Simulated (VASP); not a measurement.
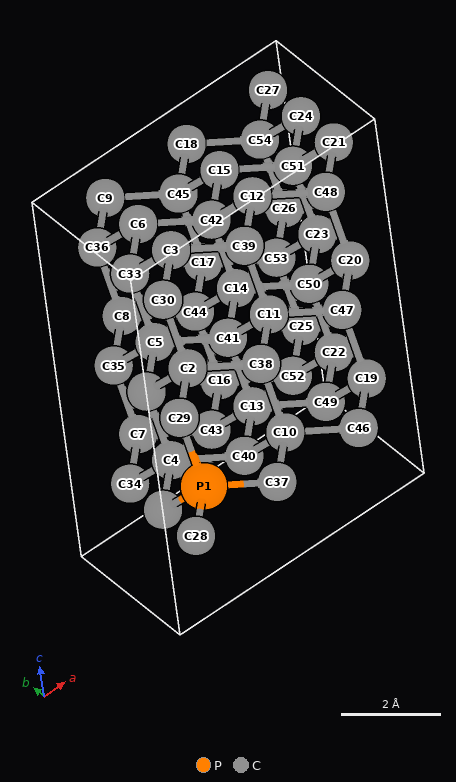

Figure 1. The structure as given in the input (ball-and-stick view of the cell of the calculation, seen slightly off an axis; atoms are numbered from 1 in the order of the input). Near neighbours in the crystal (not all of them lie inside the picture): P has 4 C at 1.54 Å; C has 4 C at 1.54 Å; C has 3 C at 1.54 Å and 1 P at 1.54 Å.

## Single-point calculation, with input and output: PC53 (part 1 of 2)

- system: PC53 (defect cell, 54 atoms in the cell)
- method: Kohn-Sham DFT of a periodic cell, LDA, VASP PAW LDA potentials, recommended, no spin polarisation (VASP 6.6.1)

The structure derives from an entry of the Crystallography Open Database. It belongs to a series of runs on one base structure; here: grid = ENCUT=400 dk=1.6 cell=3x3x3 ISMEAR=0 SIGMA=0.05 LREAL=Auto EDIFF=1e-06.

INCAR:
```
  PREC = Accurate
  ENCUT = 400
  EDIFF = 1E-6
  ISMEAR = 0
  SIGMA = 0.05
  LREAL = Auto
  LASPH = True
  NELM = 120
  ALGO = Fast
  ISIF = 2
  LWAVE = False
  LCHARG = False
  GGA = CA
  NBANDS = 126
  NCORE = 2
  KPAR = 1
```

KPOINTS:
```
Automatic mesh
0
Gamma
  1 1 1
```

POSCAR:
```
PC53
1.0
    0.0000000000      5.3501100000      5.3501100000
    5.3501100000      0.0000000000      5.3501100000
    5.3501100000      5.3501100000      0.0000000000
P C
1 53
Direct
    0.2500000000      0.2500000000      0.2500000000
    0.2500000000      0.2500000000      0.5833333333
    0.2500000000      0.2500000000      0.9166666667
    0.2500000000      0.5833333333      0.2500000000
    0.2500000000      0.5833333333      0.5833333333
    0.2500000000      0.5833333333      0.9166666667
    0.2500000000      0.9166666667      0.2500000000
    0.2500000000      0.9166666667      0.5833333333
    0.2500000000      0.9166666667      0.9166666667
    0.5833333333      0.2500000000      0.2500000000
    0.5833333333      0.2500000000      0.5833333333
    0.5833333333      0.2500000000      0.9166666667
    0.5833333333      0.5833333333      0.2500000000
    0.5833333333      0.5833333333      0.5833333333
    0.5833333333      0.5833333333      0.9166666667
    0.5833333333      0.9166666667      0.2500000000
    0.5833333333      0.9166666667      0.5833333333
    0.5833333333      0.9166666667      0.9166666667
    0.9166666667      0.2500000000      0.2500000000
    0.9166666667      0.2500000000      0.5833333333
    0.9166666667      0.2500000000      0.9166666667
    0.9166666667      0.5833333333      0.2500000000
    0.9166666667      0.5833333333      0.5833333333
    0.9166666667      0.5833333333      0.9166666667
    0.9166666667      0.9166666667      0.2500000000
    0.9166666667      0.9166666667      0.5833333333
    0.9166666667      0.9166666667      0.9166666667
    0.1666666667      0.1666666667      0.1666666667
    0.1666666667      0.1666666667      0.5000000000
    0.1666666667      0.1666666667      0.8333333333
    0.1666666667      0.5000000000      0.1666666667
    0.1666666667      0.5000000000      0.5000000000
    0.1666666667      0.5000000000      0.8333333333
    0.1666666667      0.8333333333      0.1666666667
    0.1666666667      0.8333333333      0.5000000000
    0.1666666667      0.8333333333      0.8333333333
    0.5000000000      0.1666666667      0.1666666667
    0.5000000000      0.1666666667      0.5000000000
    0.5000000000      0.1666666667      0.8333333333
    0.5000000000      0.5000000000      0.1666666667
    0.5000000000      0.5000000000      0.5000000000
    0.5000000000      0.5000000000      0.8333333333
    0.5000000000      0.8333333333      0.1666666667
    0.5000000000      0.8333333333      0.5000000000
    0.5000000000      0.8333333333      0.8333333333
    0.8333333333      0.1666666667      0.1666666667
    0.8333333333      0.1666666667      0.5000000000
    0.8333333333      0.1666666667      0.8333333333
    0.8333333333      0.5000000000      0.1666666667
    0.8333333333      0.5000000000      0.5000000000
    0.8333333333      0.5000000000      0.8333333333
    0.8333333333      0.8333333333      0.1666666667
    0.8333333333      0.8333333333      0.5000000000
    0.8333333333      0.8333333333      0.8333333333
```

Run on 4 threads of Intel Xeon @ 2.50GHz (Skylake/Cascade Lake), 160 GiB of memory available, shared host.

Command:
```bash
cat potpaw_LDA.64/P/POTCAR potpaw_LDA.64/C/POTCAR > POTCAR
mpirun -np 4 vasp_std > vasp.out
```

OSZICAR:
```
N       E                     dE             d eps       ncg     rms          rms(c)
DAV:   1     0.654035969612E+03    0.65404E+03   -0.99945E+04   252   0.137E+03
DAV:   2    -0.482661096677E+03   -0.11367E+04   -0.11060E+04   320   0.286E+02
DAV:   3    -0.543041890154E+03   -0.60381E+02   -0.59869E+02   296   0.662E+01
DAV:   4    -0.544493209615E+03   -0.14513E+01   -0.14363E+01   304   0.107E+01
DAV:   5    -0.544523034804E+03   -0.29825E-01   -0.29327E-01   288   0.149E+00    0.363E+01
RMM:   6    -0.524957808067E+03    0.19565E+02   -0.15155E+01   256   0.104E+01    0.214E+01
RMM:   7    -0.518454777330E+03    0.65030E+01   -0.23423E+01   272   0.133E+01    0.434E+00
RMM:   8    -0.518417802558E+03    0.36975E-01   -0.13695E+00   273   0.401E+00    0.994E-01
RMM:   9    -0.518434694249E+03   -0.16892E-01   -0.33165E-01   301   0.150E+00    0.629E-01
RMM:  10    -0.518432655265E+03    0.20390E-02   -0.36956E-02   282   0.606E-01    0.147E-01
RMM:  11    -0.518433395233E+03   -0.73997E-03   -0.76309E-03   288   0.242E-01    0.133E-01
RMM:  12    -0.518433432024E+03   -0.36791E-04   -0.12174E-03   291   0.982E-02    0.431E-02
RMM:  13    -0.518433449513E+03   -0.17490E-04   -0.40749E-04   288   0.504E-02    0.166E-02
RMM:  14    -0.518433455811E+03   -0.62975E-05   -0.64451E-05   287   0.217E-02    0.188E-02
RMM:  15    -0.518433454187E+03    0.16239E-05   -0.18949E-05   292   0.109E-02    0.608E-03
RMM:  16    -0.518433454514E+03   -0.32696E-06   -0.44920E-06   217   0.542E-03
   1 F= -.51843345E+03 E0= -.51840689E+03  d E =-.531212E-01
```

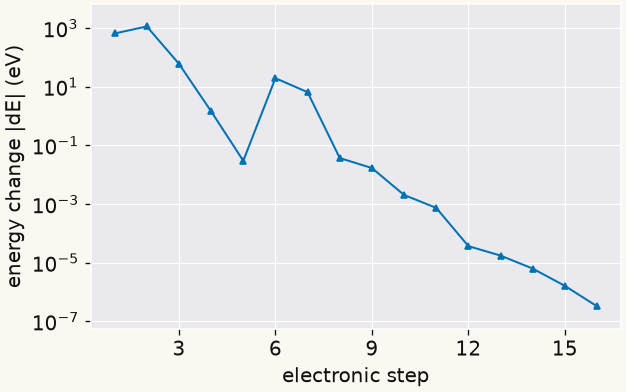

Figure 2. Convergence of the self-consistent field: energy change |dE| against the electronic step. It takes 16 electronic steps. The density is held fixed in the first few steps, and dE rises again when its update begins.

Parts of OUTCAR:
```
PREC = Accurate
   ENCUT = 400
   EDIFF = 1E-6
   ISMEAR = 0
   LREAL = Auto
   LASPH = True
   NELM = 120
   ISIF = 2
   GGA = CA

 Found      1 irreducible k-points:

 Following reciprocal coordinates:
            Coordinates               Weight
  0.000000  0.000000  0.000000      1.000000
   k-points           NKPTS =      1   k-points in BZ     NKDIM =      1   number of bands    NBANDS=    126
   number of dos      NEDOS =    301   number of ions     NIONS =     54
   total plane-waves  NPLWV = 125000
   dimension x,y,z NGX =    50 NGY =   50 NGZ =   50
   dimension x,y,z NGXF=   100 NGYF=  100 NGZF=  100
   ions per type =               1  53
   NGX,Y,Z   is equivalent  to a cutoff of  10.99, 10.99, 10.99 a.u.
   NGXF,Y,Z  is equivalent  to a cutoff of  21.97, 21.97, 21.97 a.u.
 SYSTEM =  unknown system
   PREC   = accura    normal or accurate (medium, high low for compatibility)
   ISTART =      0    job   : 0-new  1-cont  2-samecut
   ICHARG =      2    charge: 1-file 2-atom 10-const
   ISPIN  =      1    spin polarized calculation?
   LNONCOLLINEAR =      F non collinear calculations
   LSORBIT =      F    spin-orbit coupling
   LASPH  =      T    aspherical Exc in radial PAW
   ENCUT  =  400.0 eV  29.40 Ry    5.42 a.u.  12.34 12.34 12.34*2*pi/ulx,y,z
   NELM   =    120;   NELMIN=  2; NELMDL= -5     # of ELM steps
   EDIFF  = 0.1E-05   stopping-criterion for ELM
   LREAL  =      T    real-space projection
   EDIFFG = 0.1E-04   stopping-criterion for IOM
   NSW    =      0    number of steps for IOM
   IBRION =     -1    ionic relax: 0-MD 1-quasi-New 2-CG
   NFREE  =      0    steps in history (QN), initial steepest desc. (CG)
   ISIF   =      2    stress and relaxation
   ISYM   =      2    0-nonsym 1-usesym 2-fastsym
   POTIM  = 0.5000    time-step for ionic-motion
   TEBEG  =    0.0;   TEEND  =   0.0 temperature during run
   PSTRESS=    0.0 pullay stress
   NELECT =     217.0000    total number of electrons
   NUPDOWN=      -1.0000    fix difference up-down
   EMIN   =  10.00;   EMAX   =-10.00  energy-range for DOS
   EFERMI =   0.00;   METHOD = LEGACY
   ISMEAR =     0;   SIGMA  =   0.05  broadening in eV -4-tet -1-fermi 0-gaus
   EFERMI_NEDOS =   21; number of points for ismear=-14 and -15
   IALGO  =     68    algorithm
   IMIX   =      4    mixing-type and parameters
     AMIX     =   0.40;   BMIX     =  1.00
     AMIX_MAG =   1.60;   BMIX_MAG =  1.00
  volume/ion in A,a.u.               =       5.67        38.28
  Fermi-wavevector in a.u.,A,eV,Ry     =   1.459448  2.757957 28.980262  2.129989
  Thomas-Fermi vector in A             =   2.576014
   LORBIT       =      0    0 simple, 1 ext, 2 COOP (PROOUT), +10 PAW based schemes
   GGA     = CA    functional components
   LHFCALC =     F    Hartree Fock is set to
   AEXX    =    0.0000 exact exchange contribution
   IVDW    =     0    specifies the selected vdW correction
   LEPSILON=     F    determine dielectric tensor
   LRPA    =     F    only Hartree local field effects (RPA)
 non-spin polarized calculation
 RMM-DIIS sequential band-by-band and
 Gauss-broadening in eV      SIGMA  =   0.05
  energy-cutoff  :      400.00
  volume of cell :      306.28
 maximum number of plane-waves:      5601
 NGX is ok and might be reduce to    50
   NGX = 25   NGY = 25   NGZ = 25

 number of electron     217.0000000 magnetization

 Free energy of the ion-electron system (eV)
  ---------------------------------------------------
  ext. energy  EPLUGINS =         0.00000000
  ---------------------------------------------------
  free energy    TOTEN  =      -518.43345451 eV

  energy without entropy =     -518.38033330  energy(sigma->0) =     -518.40689391

 E-fermi :  13.7404     XC(G=0): -13.5230     alpha+bet :-18.3676

 val. band max:       10.1055299101   @ k =   0.0000   0.0000   0.0000
 cond. band min:      13.7746679428   @ k =   0.0000   0.0000   0.0000
 fundamental gap:      3.6691380327
 Fermi energy:        13.7404349153

 k-point     1 :       0.0000    0.0000    0.0000
  band No.  band energies     occupation
      1     -11.4421      2.00000
      2      -8.9936      2.00000
      3      -8.3798      2.00000
      4      -8.3798      2.00000
      5      -8.3798      2.00000
      6      -8.2067      2.00000
      7      -8.2067      2.00000
      8      -8.2067      2.00000
      9      -8.1317      2.00000
     10      -7.3059      2.00000
     11      -7.2804      2.00000
     12      -7.2804      2.00000
     13      -7.2804      2.00000
     14      -7.2179      2.00000
     15      -7.2179      2.00000
     16      -4.0092      2.00000
     17      -4.0092      2.00000
     18      -4.0092      2.00000
     19      -3.9831      2.00000
     20      -3.8219      2.00000
     21      -3.8219      2.00000
     22      -3.8219      2.00000
     23      -3.7401      2.00000
     24      -3.7401      2.00000
     25      -3.7401      2.00000
     26      -3.6891      2.00000
     27      -3.6891      2.00000
     28      -0.9522      2.00000
     29      -0.9522      2.00000
     30      -0.9522      2.00000
     31      -0.7563      2.00000
     32      -0.7563      2.00000
     33      -0.7424      2.00000
     34      -0.7424      2.00000
     35      -0.7424      2.00000
     36      -0.7089      2.00000
     37      -0.6984      2.00000
     38      -0.6984      2.00000
     39      -0.6984      2.00000
     40       0.2933      2.00000
     41       0.2933      2.00000
     42       0.2933      2.00000
     43       0.4700      2.00000
     44       0.4700      2.00000
     45       0.5950      2.00000
     46       0.5950      2.00000
     47       0.5950      2.00000
     48       0.7049      2.00000
     49       0.7471      2.00000
     50       0.7471      2.00000
     51       0.7471      2.00000
     52       0.7787      2.00000
     53       0.7787      2.00000
     54       0.7787      2.00000
     55       0.8284      2.00000
     56       0.8284      2.00000
     57       0.8284      2.00000
     58       0.8619      2.00000
     59       0.8764      2.00000
     60       3.0065      2.00000
     61       3.0065      2.00000
     62       3.0065      2.00000
     63       3.0075      2.00000
     64       3.0075      2.00000
     65       3.1876      2.00000
     66       4.6750      2.00000
     67       4.6750      2.00000
     68       4.6750      2.00000
     69       4.6967      2.00000
     70       4.6967      2.00000
     71       4.6967      2.00000
     72       4.7660      2.00000
     73       4.7660      2.00000
     74       4.7660      2.00000
     75       4.8410      2.00000
     76       4.8410      2.00000
     77       4.8410      2.00000
     78       5.3714      2.00000
     79       5.3714      2.00000
     80       5.4094      2.00000
     81       5.4094      2.00000
     82       5.4094      2.00000
     83       5.4113      2.00000
     84       5.4113      2.00000
     85       5.4113      2.00000
     86       5.4177      2.00000
     87       5.4661      2.00000
     88       5.4661      2.00000
     89       5.4661      2.00000
     90       7.6425      2.00000
     91       7.6425      2.00000
     92       7.6426      2.00000
     93       7.7214      2.00000
     94       7.7214      2.00000
     95       7.7287      2.00000
     96       7.7287      2.00000
     97       7.7287      2.00000
     98       7.8759      2.00000
     99       7.8759      2.00000
    100       7.8793      2.00000
    101       7.8793      2.00000
    102       7.8793      2.00000
    103       7.8886      2.00000
    104       7.8886      2.00000
    105       7.8886      2.00000
    106      10.1055      2.00000
    107      10.1055      2.00000
    108      10.1055      2.00000
    109      13.7747      0.33292
    110      13.7747      0.33292
    111      13.7747      0.33292
    112      13.8614      0.00063
    113      13.8614      0.00063
    114      14.3162      0.00000
    115      15.4875      0.00000
    116      15.4875      0.00000
    117      15.4876      0.00000
    118      15.5640      0.00000
    119      15.5642      0.00000
    120      15.9002      0.00000
 [bands above 120 left out]

------------------------ aborting loop because EDIFF is reached ----------------------------------------
```
